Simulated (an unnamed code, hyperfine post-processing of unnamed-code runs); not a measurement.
# Li3MnPCO7: paramagnetic NMR shifts, part 2 of 2

How far does Mn shift the 7Li, 31P and 13C resonances of Li3MnPCO7 at 298 K?

DFT, r2SCAN, plane-wave PAW, default files, collinear spin, scalar-relativistic.

So far, absolute magnetization (μB): step 2 (saturated spin state) 10.0.

### 3. One ion reversed at a time

Above the ordering point the moments are not free: their couplings set the Weiss constant, which scales every shift. Reversing one ion measures these couplings, and shows at once how much of each shift that ion sends.

input.yaml

```yaml
crystal:
  lattice:
    - [5.0205887811, 0.0, 0.0]
    - [0.0, 6.5808810001, 0.0]
    - [-0.9850640737, 0.0, 8.5813367494]
  atoms:
    - { symbol: Mn, position: [0.2819209944, 0.75, 0.6584288639], spin: -4.2 }
    - { symbol: Mn, position: [0.7180790056, 0.25, 0.3415711361], spin: 4.2 }
    - { symbol: P, position: [0.2401094323, 0.25, 0.592693791] }
    - { symbol: P, position: [0.7598905677, 0.75, 0.407306209] }
    - { symbol: O, position: [0.4132029134, 0.75, 0.9387813054] }
    - { symbol: O, position: [0.9280789333, 0.25, 0.5761175248] }
    - { symbol: O, position: [0.0893162567, 0.75, 0.0976316592] }
    - { symbol: O, position: [0.9106837433, 0.25, 0.9023683408] }
    - { symbol: O, position: [0.0719210667, 0.75, 0.4238824752] }
    - { symbol: O, position: [0.6512664216, 0.9343538589, 0.3076897128] }
    - { symbol: O, position: [0.6512664216, 0.5656461411, 0.3076897128] }
    - { symbol: O, position: [0.3487335784, 0.0656461411, 0.6923102872] }
    - { symbol: O, position: [0.6698590626, 0.75, 0.5708060894] }
    - { symbol: O, position: [0.3487335784, 0.4343538589, 0.6923102872] }
    - { symbol: O, position: [0.0111576928, 0.25, 0.1628863618] }
    - { symbol: O, position: [0.3301409374, 0.25, 0.4291939106] }
    - { symbol: O, position: [0.5867970866, 0.25, 0.0612186946] }
    - { symbol: O, position: [0.9888423072, 0.75, 0.8371136382] }
    - { symbol: C, position: [0.1654441283, 0.75, 0.9596431713] }
    - { symbol: C, position: [0.8345558717, 0.25, 0.0403568287] }
    - { symbol: Li, position: [0.7723885118, 0.4789926326, 0.7318677679] }
    - { symbol: Li, position: [0.2276114882, 0.5210073674, 0.2681322321] }
    - { symbol: Li, position: [0.3049933908, 0.25, 0.8964732391] }
    - { symbol: Li, position: [0.6950066092, 0.75, 0.1035267609] }
    - { symbol: Li, position: [0.2276114882, 0.9789926326, 0.2681322321] }
    - { symbol: Li, position: [0.7723885118, 0.0210073674, 0.7318677679] }
magnetization:
  spin_polarized: true
kpoints:
  mp_grid: { grid: [5, 4, 3] }
scf:
  lower_state_search: "off"
  occupations: { method: fermi_dirac, width: 0.02 }
hamiltonian:
  xc: r2scan
output:
  efg:
    contact_densities: true
    quadrupole_moments_barn: { Mn: 0.33, O: -0.02558, Li: -0.0401 }
  forces: false
```

Run with:

```console
$ dft run input.yaml --threads 4 --pin off --max-ram 16384MiB --backend cpu --events-out ev --progress --plain --runs-dir out
```

Log:

```text
[a pick of lines, long numbers rounded; other set-up, energy and force rows are left out]
[...]
atom   1  Mn V_zz =    +4.338282   η = 0.5956   by run symmetry: allowed   C_q = +34.6167 MHz
[...]
atom   2  Mn V_zz =    +4.338281   η = 0.5956   by run symmetry: allowed   C_q = +34.6167 MHz
[...]
atom   3  P  V_zz =    -0.975472   η = 0.5967   by run symmetry: allowed
[...]
atom   4  P  V_zz =    -0.975472   η = 0.5967   by run symmetry: allowed
[...]
atom   5  O  V_zz =   +11.262271   η = 0.9165   by run symmetry: allowed   C_q = -6.9660 MHz
[...]
atom   6  O  V_zz =    +8.275847   η = 0.0828   by run symmetry: allowed   C_q = -5.1188 MHz
[...]
atom   7  O  V_zz =   +12.203916   η = 0.8844   by run symmetry: allowed   C_q = -7.5484 MHz
[...]
atom   8  O  V_zz =   +12.203919   η = 0.8844   by run symmetry: allowed   C_q = -7.5484 MHz
[...]
atom  16  O  V_zz =    +8.671006   η = 0.0408   by run symmetry: allowed   C_q = -5.3632 MHz
[...]
atom  17  O  V_zz =   +11.262272   η = 0.9165   by run symmetry: allowed   C_q = -6.9660 MHz
[...]
atom  18  O  V_zz =   +11.647528   η = 0.7696   by run symmetry: allowed   C_q = -7.2042 MHz
[...]
atom  19  C  V_zz =    +3.134689   η = 0.1125   by run symmetry: allowed
[...]
atom  20  C  V_zz =    +3.134692   η = 0.1125   by run symmetry: allowed
[...]
atom  21  Li V_zz =    +0.093946   η = 0.4247   by run symmetry: allowed   C_q = -0.0911 MHz
[...]
atom  22  Li V_zz =    +0.093946   η = 0.4247   by run symmetry: allowed   C_q = -0.0911 MHz
[...]
atom  23  Li V_zz =    -0.234130   η = 0.5316   by run symmetry: allowed   C_q = +0.2270 MHz
[...]
atom  24  Li V_zz =    -0.234130   η = 0.5316   by run symmetry: allowed   C_q = +0.2270 MHz
[...]
atom  25  Li V_zz =    +0.093946   η = 0.4247   by run symmetry: allowed   C_q = -0.0911 MHz
[...]
atom  26  Li V_zz =    +0.093946   η = 0.4247   by run symmetry: allowed   C_q = -0.0911 MHz
[...]
```

The job ended after 2.5 min (4 threads of Arm Neoverse V1, shared host; peak memory 2.4 GiB; 9.8 min of CPU time).

The parallel state has -19041.3331 eV at zero smearing. Each flip reverses one ion with all its periodic images. It gives an energy and, by half the change of the contact field, the share of that set of ions in each shift at 298 K (ppm; atoms of one site can get unlike shares):

| atom reversed | energy (eV) | change (meV) | Li(1) | Li(2) | P | C | O(1) | O(2) | O(3) |
| --- | --- | --- | --- | --- | --- | --- | --- | --- | --- |
| Mn1 | -19041.3344 | -1.4 | -109 / 42 | 109 / 122 | 8270 / 8450 | 7.4 / 554 | 25 / 12300 | 193 / 20500 | 84 / 1160 |

In mean-field theory Θ = ΔE (S + 1) / (6 S k_B): Θ = -4 K. Couplings between an ion and its own images are missing, and in this cell images lie no farther than 1.2 times the shortest distance between magnetic ions, so couplings that may matter are lost and this Θ is not relied on. Θ = 0 is used for the shifts.

### 4. Other levels of theory

Spin transfer to the ligands hangs on how far the functional delocalises the open shell, so other levels show how much the fields depend on it.

Contact fields (T) with all moments parallel; times on 4 threads of Arm Neoverse V1, shared host. Each level takes the cutoff that its files ask for.

| level | moment (μB) | time | Li(1) | Li(2) | P | C | O(1) | O(2) |
| --- | --- | --- | --- | --- | --- | --- | --- | --- |
| r2SCAN | 10.00 | 1.8 min | -0.0127 | 0.0439 | 3.18 | 0.107 | 2.34 | 3.94 |
| PBEsol +U Mn 3 eV | 10.00 | 53 s | 0.00215 | 0.0474 | 2.90 | 0.123 | 1.88 | 2.88 |
| r2SCAN +U Mn 2 eV | 10.00 | 97 s | -0.0122 | 0.0385 | 2.86 | 0.112 | 2.11 | 3.51 |

### 5. From fields to shifts

The shift is δ = B · g μB (S + 1) / (3 k_B (T − Θ)) with g = 2; at 298 K and Θ = 0 K one tesla gives 5260 ppm. The anisotropy is a sum over point dipoles on the Mn ions, scaled alike; on atoms bound to Mn, spin in their own p shell adds an anisotropy that this leaves out.

| site | nucleus | δ_iso (ppm) | reduced anisotropy (ppm) | asymmetry |
| --- | --- | --- | --- | --- |
| Li(1) | 7Li | -67 | 882 | 0.62 |
| Li(2) | 7Li | 231 | -891 | 0.63 |
| P | 31P | 16700 | -1120 | 1.00 |
| C | 13C | 561 | 2560 | 0.09 |
| O(1) | 17O | 12300 | 3680 | 0.00 |
| O(2) | 17O | 20700 | 3600 | 0.29 |
| O(3) | 17O | 1240 | 832 | 0.29 |
| O(4) | 17O | 22500 | 4880 | 0.03 |
| O(5) | 17O | 25700 | 5240 | 0.17 |
| O(6) | 17O | 14800 | 3990 | 0.29 |

The reduced anisotropy is δ_zz − δ_iso, with zz the principal value farthest from δ_iso. The Weiss constant adds its own doubt: exchange couplings from semilocal functionals can miss even their sign, and a Θ lower by 100 K would lower every shift by 25 %.

7Li MAS at 4.7 T (77.8 MHz), 30 kHz, 298 K; contact and dipolar shift alone, no orbital or quadrupolar part; lines under 1.5 % of the strongest are left out. Lines of the NMR spectrum (strongest = 100):

| position (ppm) | label | intensity |
| --- | --- | --- |
| -1223.9 | Li(1) -3 | 2.1 |
| -926.2 | Li(2) -3 | 1.7 |
| -838.2 | Li(1) -2 | 11 |
| -540.5 | Li(2) -2 | 9.0 |
| -452.5 | Li(1) -1 | 61 |
| -154.8 | Li(2) -1 | 21 |
| -66.8 | Li(1) centre | 100 |
| 231.0 | Li(2) centre | 49 |
| 318.9 | Li(1) +1 | 41 |
| 616.7 | Li(2) +1 | 31 |
| 704.6 | Li(1) +2 | 18 |
| 1002.4 | Li(2) +2 | 5.5 |
| 1090.4 | Li(1) +3 | 3.4 |

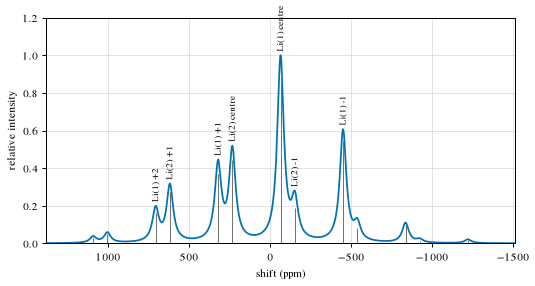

The NMR spectrum, broadened with Lorentzians of width 48 ppm; bars mark the lines.

31P MAS at 4.7 T (81.1 MHz), 30 kHz, 298 K; contact and dipolar shift alone, no orbital or quadrupolar part; lines under 1.5 % of the strongest are left out. NMR lines, with heights relative to the strongest:

| position (ppm) | label | intensity |
| --- | --- | --- |
| 15242.1 | P -4 | 3.7 |
| 15612.0 | P -3 | 18 |
| 15982.0 | P -2 | 46 |
| 16352.0 | P -1 | 100 |
| 16722.0 | P centre | 89 |
| 17092.0 | P +1 | 100 |
| 17462.0 | P +2 | 46 |
| 17832.0 | P +3 | 17 |
| 18202.0 | P +4 | 3.6 |

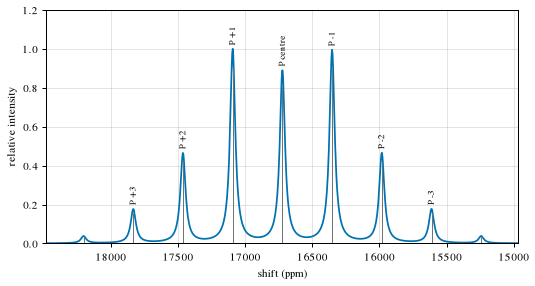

The NMR spectrum, broadened with Lorentzians of width 46 ppm; bars mark the lines.

### 6. Outcome

```json
{
 "spin of Mn": "2.50",
 "Weiss constant, mean field (rough, not used)": "-4 K",
 "7Li contact shift at 298 K, Θ = 0 K": "-67, 231 ppm",
 "31P contact shift at 298 K, Θ = 0 K": "16700 ppm",
 "13C contact shift at 298 K, Θ = 0 K": "561 ppm",
 "17O contact shift at 298 K, Θ = 0 K": "12300, 20700, 1240, 22500, 25700, 14800 ppm"
}
```

What this shows: At 298 K the Mn moments shift 7Li on Li(1) by -67 ppm, 7Li on Li(2) by 231 ppm, 31P on P by 16700 ppm, 13C on C by 561 ppm, 17O on O(1) by 12300 ppm and 17O on O(2) by 20700 ppm, scaled with a pure Curie law. No measured Weiss constant is at hand, and the one from single flips is too rough to scale with, so the shifts are given for a pure Curie law; each 30 K of Θ would move them by about 10 %. Over the levels shown that keep the moment, the field at Li(1) runs from -0.0127 T (r2SCAN) to 0.00215 T (PBEsol +U Mn 3 eV); among the sites in the table it changes sign at Li(1). On Li(1) the levels differ even in sign, so neither size nor sign of that shift is settled. 1 further run of this session (trial settings, or flips that did not finish) is not shown. The shift of Li(1) is negative: the spin density at the nucleus is opposite to the Mn moments, the mark of spin polarisation outweighing delocalisation. All this holds only well above the ordering temperature and the strongest exchange, neither of which is computed. The orbital (chemical) shift and the pseudocontact shift from g anisotropy are not included. For anions bound to the magnetic ion the point-dipole anisotropy lacks the spin in their own p orbitals, and their lines are broad and relax fast. The dipole sum is for a spherical crystallite; bulk susceptibility, which broadens real lines, and quadrupolar couplings are left out.

[Logs are printed without paths, hosts, clocks, repeated set-up lines and the standing remarks that a program may print on its own settings, such as how far it seeks lower states.]

[Hosts, paths, dates, database ids (printed as entryN), source tags and the programs' standing remarks are cut or masked in the printed files.]
